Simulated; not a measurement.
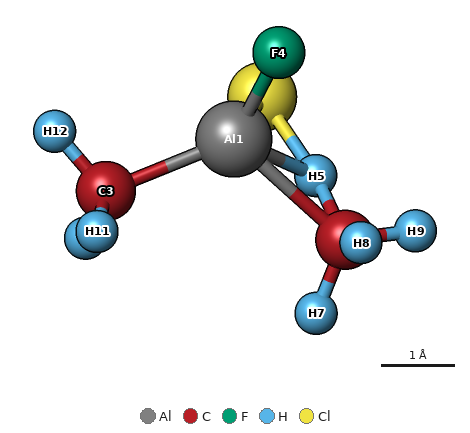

The structure as given in the input (ball-and-stick view, seen at a tilt; atoms are numbered from 1 in the order of the input). Sticks mark near contacts.

## Run report: C2H7AlClF, geometry relaxation (part 1 of 2)

The run: geometry relaxation of C2H7AlClF. Method and program: RKS PBE0-D4/def2-TZVP.

The geometry is a transition state displaced along its imaginary mode. The reaction was set up to form Al1–Cl6 and C2–H5 and to break Al1–C2 and H5–Cl6 (atoms counted from 1 in the order of the input); sticks are drawn by distance alone. Figures and captions count atoms from 1; the log counts them from 0 in places.

Input:
```yaml
crystal:
  periodic: [false, false, false]
  atoms:
    - {symbol: Al, position_ang: [-0.668825, -0.267995, 0.178646]}
    - {symbol: C, position_ang: [1.069484, 0.446393, 1.142015]}
    - {symbol: C, position_ang: [-0.488895, -0.761788, -1.675878]}
    - {symbol: F, position_ang: [-1.507129, -1.192077, 1.266006]}
    - {symbol: H, position_ang: [0.003919, 1.216222, 0.914642]}
    - {symbol: Cl, position_ang: [-1.356980, 1.954693, 0.435078]}
    - {symbol: H, position_ang: [1.882817, 0.708488, 0.408896]}
    - {symbol: H, position_ang: [1.292714, -0.581912, 1.476047]}
    - {symbol: H, position_ang: [1.193408, 1.025967, 2.033570]}
    - {symbol: H, position_ang: [-0.048765, 0.057350, -2.254577]}
    - {symbol: H, position_ang: [0.109508, -1.659570, -1.843144]}
    - {symbol: H, position_ang: [-1.481155, -0.945772, -2.081400]}
basis:
  gaussian: {orbitals: def2-TZVP}
hamiltonian: {xc: pbe0, dispersion: d4}
relax: {f_tol: 0.005, max_steps: 200}
```

Launch command:
```bash
dft run in.yaml --threads 8 --pin off --events-out ev --progress --plain --max-ram 19148MiB
```

The program's output:
```
Functional definition: PBE0
  name "PBE0"
  cite "Adamo & Barone, J. Chem. Phys. 110, 6158 (1999) doi:10.1063/1.478522"
  cite "Perdew, Burke & Ernzerhof, Phys. Rev. Lett. 77, 3865 (1996) doi:10.1103/PhysRevLett.77.3865"
  parent pbe
  parameter a = 0.25
  parameter kappa = 0.804
  parameter beta = 0.06672455060314922
  exchange = (1 - a)*pbe_x(kappa = kappa, mu = beta*pi^2/3) + a*exact_x
  correlation = pbe_c(beta = beta)
1371 factors; their error is unknown
mean field evaluation 1: about -24006.3422 eV, gradient 7.5e1 eV
mean field evaluation 2: about -24000.7519 eV, gradient 8.9e1 eV
mean field evaluation 4: about -24017.6645 eV, gradient 4.0e0 eV
mean field evaluation 8: about -24017.6910 eV, gradient 5.7e-2 eV
mean field evaluation 16: about -24017.7415 eV, gradient 9.3e-5 eV
mean field -24017.74147506 eV, -882.6357193987 hartree, gradient 1.4e-5 eV, S^2 0.000000; 0 other end points of the search recorded, 0 dependent functions left out
the calculation of the forces begins
reference -24017.74150894 eV, -882.6357206437 hartree; 29, 29 occupied and 180, 180 virtual orbitals, 1371 factors
relax step   1: F+E_penalty+E_count = -24017.94949480 eV  Δ(F+E_penalty+E_count) = +0.000e0 eV  max|allowed force component| = 1.411e0 eV/Å  Δτ_max = 0.0000 Å  (28 SCF iters, accepted)
these checks for a lower state are left out or cut short: starts, cluster_reference, orbital_swaps, neighbouring_geometries, increment
1371 factors; their error is unknown
mean field -24018.02761553 eV, -882.6462348670 hartree, gradient 1.2e-5 eV, S^2 0.000000; 0 other end points of the search recorded, 0 dependent functions left out
[... from here on the field's lines of each further geometry are left out, up to the last ...]
relax step   2: F+E_penalty+E_count = -24018.23576002 eV  Δ(F+E_penalty+E_count) = -2.863e-1 eV  max|allowed force component| = 1.813e0 eV/Å  Δτ_max = 0.1715 Å  (30 SCF iters, accepted)
relax step   3: F+E_penalty+E_count = -24018.85678384 eV  Δ(F+E_penalty+E_count) = -6.210e-1 eV  max|allowed force component| = 1.580e0 eV/Å  Δτ_max = 0.1966 Å  (36 SCF iters, accepted)
relax step   4: F+E_penalty+E_count = -24019.18327609 eV  Δ(F+E_penalty+E_count) = -3.265e-1 eV  max|allowed force component| = 2.084e0 eV/Å  Δτ_max = 0.1929 Å  (37 SCF iters, accepted)
relax step   5: F+E_penalty+E_count = -24019.38510105 eV  Δ(F+E_penalty+E_count) = -2.018e-1 eV  max|allowed force component| = 8.205e-1 eV/Å  Δτ_max = 0.1946 Å  (29 SCF iters, accepted)
relax step   6: F+E_penalty+E_count = -24019.45798812 eV  Δ(F+E_penalty+E_count) = -7.289e-2 eV  max|allowed force component| = 4.535e-1 eV/Å  Δτ_max = 0.2000 Å  (29 SCF iters, accepted)
relax step   7: F+E_penalty+E_count = -24019.40975638 eV  Δ(F+E_penalty+E_count) = +4.823e-2 eV  max|allowed force component| = 7.331e-1 eV/Å  Δτ_max = 0.2000 Å  (35 SCF iters, rejected (line search))
relax step   8: F+E_penalty+E_count = -24019.49467708 eV  Δ(F+E_penalty+E_count) = -3.669e-2 eV  max|allowed force component| = 1.444e-1 eV/Å  Δτ_max = 0.0962 Å  (29 SCF iters, accepted)
relax step   9: F+E_penalty+E_count = -24019.50423463 eV  Δ(F+E_penalty+E_count) = -9.558e-3 eV  max|allowed force component| = 1.198e-1 eV/Å  Δτ_max = 0.0831 Å  (29 SCF iters, accepted)
relax step  10: F+E_penalty+E_count = -24019.50683549 eV  Δ(F+E_penalty+E_count) = -2.601e-3 eV  max|allowed force component| = 1.115e-1 eV/Å  Δτ_max = 0.0850 Å  (30 SCF iters, accepted)
relax step  11: F+E_penalty+E_count = -24019.50804316 eV  Δ(F+E_penalty+E_count) = -1.208e-3 eV  max|allowed force component| = 7.838e-2 eV/Å  Δτ_max = 0.0388 Å  (30 SCF iters, accepted)
relax step  12: F+E_penalty+E_count = -24019.50910193 eV  Δ(F+E_penalty+E_count) = -1.059e-3 eV  max|allowed force component| = 8.609e-2 eV/Å  Δτ_max = 0.0583 Å  (29 SCF iters, accepted)
relax step  13: F+E_penalty+E_count = -24019.50980027 eV  Δ(F+E_penalty+E_count) = -6.983e-4 eV  max|allowed force component| = 8.752e-2 eV/Å  Δτ_max = 0.0560 Å  (30 SCF iters, accepted)
relax step  14: F+E_penalty+E_count = -24019.51032425 eV  Δ(F+E_penalty+E_count) = -5.240e-4 eV  max|allowed force component| = 6.018e-2 eV/Å  Δτ_max = 0.0441 Å  (29 SCF iters, accepted)
relax step  15: F+E_penalty+E_count = -24019.51044687 eV  Δ(F+E_penalty+E_count) = -1.226e-4 eV  max|allowed force component| = 6.230e-2 eV/Å  Δτ_max = 0.0552 Å  (29 SCF iters, accepted)
relax step  16: F+E_penalty+E_count = -24019.51086947 eV  Δ(F+E_penalty+E_count) = -4.226e-4 eV  max|allowed force component| = 4.843e-2 eV/Å  Δτ_max = 0.0327 Å  (29 SCF iters, accepted)
relax step  17: F+E_penalty+E_count = -24019.51111603 eV  Δ(F+E_penalty+E_count) = -2.466e-4 eV  max|allowed force component| = 1.541e-2 eV/Å  Δτ_max = 0.0185 Å  (30 SCF iters, accepted)
relax step  18: F+E_penalty+E_count = -24019.51118659 eV  Δ(F+E_penalty+E_count) = -7.056e-5 eV  max|allowed force component| = 9.288e-3 eV/Å  Δτ_max = 0.0138 Å  (30 SCF iters, accepted)
relax step  19: F+E_penalty+E_count = -24019.51123304 eV  Δ(F+E_penalty+E_count) = -4.645e-5 eV  max|allowed force component| = 9.442e-3 eV/Å  Δτ_max = 0.0169 Å  (29 SCF iters, accepted)
relax step  20: F+E_penalty+E_count = -24019.51126357 eV  Δ(F+E_penalty+E_count) = -3.053e-5 eV  max|allowed force component| = 1.236e-2 eV/Å  Δτ_max = 0.0195 Å  (30 SCF iters, accepted)
relax step  21: F+E_penalty+E_count = -24019.51127202 eV  Δ(F+E_penalty+E_count) = -8.440e-6 eV  max|allowed force component| = 9.004e-3 eV/Å  Δτ_max = 0.0070 Å  (31 SCF iters, accepted)
the calculation of the forces begins
reference -24019.31334301 eV, -882.6934844802 hartree; 29, 29 occupied and 180, 180 virtual orbitals, 1371 factors
relax step  22: F+E_penalty+E_count = -24019.51127717 eV  Δ(F+E_penalty+E_count) = -5.157e-6 eV  max|allowed force component| = 3.141e-3 eV/Å  Δτ_max = 0.0059 Å  (31 SCF iters, accepted)
```

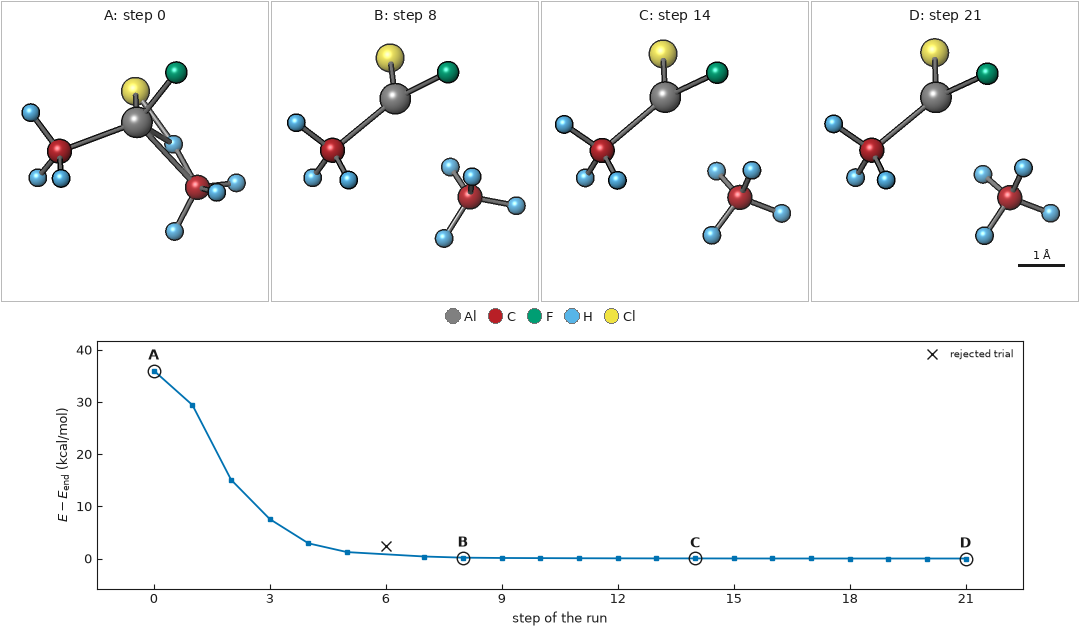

Frames of the relaxation (ball-and-stick view, seen at a tilt) above the curves, on which the letters mark them (the first geometry is step 0 here and step 1 in the log).

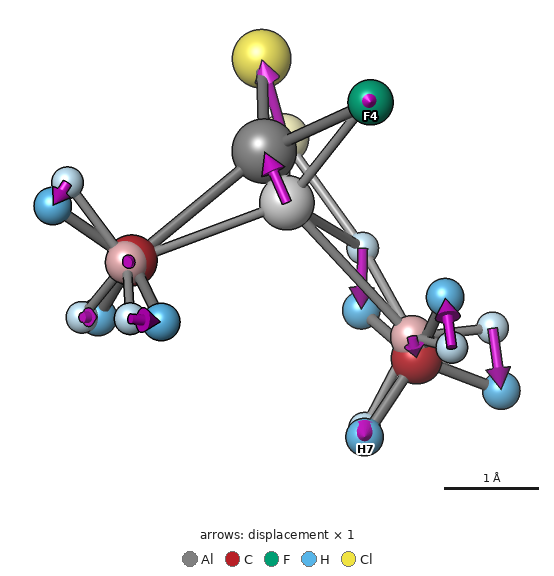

Start (faint) and end (solid) with the displacements as pink arrows, at true length (ball-and-stick view, seen at a tilt). The two geometries are laid on each other by the best rigid fit. After 21 geometry steps the energy has fallen by 36.0 kcal/mol. The largest force component goes from 1.4 to 0.0031 eV/Å. The line search rejected the trial step at point 6 (counted from 0) and went back. The atom that moves furthest after the best rigid fit is Cl6 (0.94 Å). By element the largest moves are Cl 0.94 Å, H 0.68 Å, Al 0.61 Å, C 0.25 Å, F 0.12 Å. Among the contacts that change: H5–Cl6 1.621 → 2.929 Å, Al1–C2 2.112 → 2.867 Å, Al1–H5 1.788 → 2.510 Å, Al1–Cl6 2.341 → 2.098 Å. Bonds break: Al1–C2 (2.11 → 2.87 Å), Al1–H5 (1.79 → 2.51 Å). Among the angles that change: H5–C2–H8 138.6° → 112.7°, H5–C2–H9 85.5° → 106.9°, C3–Al1–Cl6 112.1° → 122.2°. (Atoms are counted from 1 in the order of the input.)

```
1371 factors; their error is unknown
mean field -24019.31330890 eV, -882.6934832268 hartree, gradient 1.9e-5 eV, S^2 0.000000; 1 other end points of the search recorded, 0 dependent functions left out
the calculation of the forces begins
reference -24019.31334301 eV, -882.6934844802 hartree; 29, 29 occupied and 180, 180 virtual orbitals, 1371 factors
Total energy: -24019.51131128 eV, -882.7007596800 hartree
Atom 0 at    -1.273393    -0.156100     0.070399 Å, force     0.000974     0.000987    -0.002766 eV/Å
Atom 1 at     1.293881     0.518147     1.155197 Å, force     0.000367     0.003141    -0.001579 eV/Å
Atom 2 at    -0.482977    -0.645655    -1.619243 Å, force    -0.000361     0.000756     0.002884 eV/Å
Atom 3 at    -1.518365    -1.275985     1.257568 Å, force    -0.000226    -0.001303     0.001251 eV/Å
Atom 4 at     0.656707     1.304213     0.736499 Å, force     0.001205    -0.002260     0.001086 eV/Å
Atom 5 at    -2.222481     1.691263     0.365286 Å, force     0.000016    -0.000092    -0.000034 eV/Å
Atom 6 at     1.974486     0.149887     0.390112 Å, force    -0.000332     0.000123     0.000535 eV/Å
Atom 7 at     0.718900    -0.313612     1.573604 Å, force    -0.001256    -0.000998     0.000216 eV/Å
Atom 8 at     1.854507     0.967343     1.974428 Å, force     0.000010    -0.000050    -0.000206 eV/Å
Atom 9 at     0.030434     0.201522    -2.079621 Å, force     0.000078     0.000129    -0.000524 eV/Å
Atom 10 at     0.227599    -1.467585    -1.506865 Å, force     0.000018    -0.000096    -0.000220 eV/Å
Atom 11 at    -1.259198    -0.973438    -2.317461 Å, force    -0.000491    -0.000336    -0.000643 eV/Å
Dipole moment:     0.475201    -0.021131    -0.238900 e Å
```

Trajectory as extended XYZ (Å, eV, eV/Å), 22 frames, from step=1 to step=22:
```
12
Properties=species:S:1:pos:R:3:forces:R:3 step=1 energy=-24017.94950
Al   -0.6688   -0.2680    0.1786   -0.6784   0.3821  -0.0967
C     1.0695    0.4464    1.1420    0.9119   0.1315  -1.1130
C    -0.4889   -0.7618   -1.6759    0.3054   0.1388   0.0140
F    -1.5071   -1.1921    1.2660    0.1428  -0.0097   0.0007
H     0.0039    1.2162    0.9146    1.4109  -0.8349   0.3327
Cl   -1.3570    1.9547    0.4351   -0.8203  -0.0725  -0.3923
H     1.8828    0.7085    0.4089   -0.9016  -0.0562   0.6507
H     1.2927   -0.5819    1.4760   -0.5266   0.0424  -0.0840
H     1.1934    1.0260    2.0336    0.3464   0.4374   0.7138
H    -0.0488    0.0573   -2.2546   -0.0032  -0.0737   0.0346
H     0.1095   -1.6596   -1.8431    0.0111  -0.0234   0.0154
H    -1.4812   -0.9458   -2.0814   -0.1984  -0.0619  -0.0759
12
Properties=species:S:1:pos:R:3:forces:R:3 step=2 energy=-24018.23576
Al   -0.7218   -0.2122    0.1761   -0.7832   0.3830  -0.0272
C     1.0661    0.4577    1.1343    0.2106   0.7057  -0.0752
C    -0.4752   -0.7476   -1.6621    0.1382   0.0156   0.0117
F    -1.4395   -1.2058    1.2959    0.1146   0.1110  -0.1086
H     0.0450    1.2431    0.9131    1.8126  -1.3307   0.4741
Cl   -1.4159    1.9632    0.4197   -0.8929  -0.1412  -0.4060
H     1.8422    0.6881    0.3886   -0.2818  -0.0262   0.2306
H     1.1468   -0.6214    1.3951   -0.3884   0.4430  -0.1101
H     1.2926    0.9882    2.0646    0.1188  -0.1435  -0.0148
H    -0.0465    0.0638   -2.2572   -0.0107  -0.0338   0.0142
H     0.1600   -1.6308   -1.7792   -0.0384   0.0295   0.0227
H    -1.4537   -0.9864   -2.0890    0.0005  -0.0126  -0.0115
12
Properties=species:S:1:pos:R:3:forces:R:3 step=3 energy=-24018.85678
Al   -0.8111   -0.1226    0.1668   -1.1771  -0.0309  -0.0515
C     1.1001    0.4786    1.1372   -0.4126   0.4083   1.3224
C    -0.4666   -0.7257   -1.6459    0.0291  -0.2196   0.0675
F    -1.3895   -1.2005    1.3173    0.2401   0.4293  -0.3718
H     0.1786    1.2106    0.9369    1.5802  -1.1577   0.4726
Cl   -1.5985    1.9386    0.3512   -0.4379  -0.4345  -0.2329
H     1.8355    0.6747    0.3813    0.4055   0.0016  -0.4008
H     0.9945   -0.6434    1.3157   -0.0872   1.3617  -0.1580
H     1.4288    0.9396    2.1077   -0.2227  -0.6408  -0.7823
H    -0.0409    0.0689   -2.2620   -0.0012   0.0162  -0.0242
H     0.1970   -1.6010   -1.7052   -0.1431   0.1793   0.0419
H    -1.4278   -1.0176   -2.1011    0.2270   0.0870   0.1172
12
Properties=species:S:1:pos:R:3:forces:R:3 step=4 energy=-24019.18328
Al   -0.9467   -0.0366    0.1327   -0.1357  -2.0843   0.1366
C     1.1464    0.5016    1.1546    0.9284  -1.3912   1.3260
C    -0.4661   -0.7046   -1.6294   -0.0366  -0.1587   0.0529
F    -1.3644   -1.1758    1.3225    0.1725   0.7311  -0.6351
H     0.3247    1.1567    0.9735   -0.6875   0.8202  -0.0381
Cl   -1.7489    1.8395    0.2822   -0.8814   1.1689   0.0378
H     1.8642    0.6567    0.3711    0.4303  -0.0622  -0.2993
H     0.8934   -0.5981    1.2728    0.3591   1.1989  -0.0290
H     1.5266    0.8852    2.1313   -0.1913  -0.5020  -0.6819
H    -0.0379    0.0757   -2.2624    0.0003   0.0145  -0.0192
H     0.2124   -1.5695   -1.6395   -0.1471   0.1967   0.0957
H    -1.4036   -1.0309   -2.1094    0.1888   0.0679   0.0537
12
Properties=species:S:1:pos:R:3:forces:R:3 step=5 energy=-24019.38510
Al   -1.0200   -0.0655    0.0917   -0.6654   0.2519   0.7788
C     1.2017    0.4861    1.1696    0.0128   0.0462   0.1443
C    -0.4745   -0.7054   -1.6223    0.0994  -0.0783  -0.3619
F    -1.3739   -1.1699    1.3104    0.0625   0.5549  -0.4954
H     0.3621    1.1793    0.9901    0.0411  -0.0099  -0.0004
Cl   -1.9268    1.9106    0.2482    0.2466  -0.8205  -0.0513
H     1.9307    0.6269    0.3766    0.0886  -0.0462   0.0280
H     0.9302   -0.5723    1.2781    0.0521   0.1963  -0.0147
H     1.5794    0.8317    2.1352    0.0878  -0.1344  -0.1018
H    -0.0427    0.0796   -2.2493   -0.0255  -0.0116   0.0321
H     0.2195   -1.5508   -1.6013   -0.0552   0.0557   0.0891
H    -1.3857   -1.0503   -2.1269    0.0551  -0.0042  -0.0467
12
Properties=species:S:1:pos:R:3:forces:R:3 step=6 energy=-24019.45799
Al   -1.0794   -0.0493    0.1151   -0.4535   0.1447   0.1516
C     1.2128    0.4911    1.1117    0.0452   0.0592   0.1160
C    -0.4518   -0.6802   -1.5817    0.1230  -0.0548  -0.1013
F    -1.4481   -1.1267    1.3195    0.0410   0.0298  -0.0343
H     0.4822    1.3006    0.9496   -0.0008  -0.1222  -0.0310
Cl   -2.0783    1.8095    0.2900    0.0878  -0.0850  -0.0049
H     1.9777    0.5604    0.3397   -0.0271  -0.0575   0.0514
H     0.7944   -0.5300    1.1376    0.2131   0.2607   0.0917
H     1.6290    0.6937    2.1028   -0.0214  -0.1284  -0.1320
H    -0.0099    0.1040   -2.2011    0.0164  -0.0244   0.0361
H     0.2761   -1.4868   -1.4505   -0.0307   0.0258  -0.0945
H    -1.3047   -1.0862   -2.1330    0.0069  -0.0480  -0.0487
```

Cost: a run of the PBE0-D4/def2-TZVP calculation behind this (12 atoms in its input) needed 39 s on 8 threads of Arm Neoverse V2. The host was shared, so the time is rough. The program was a development build.
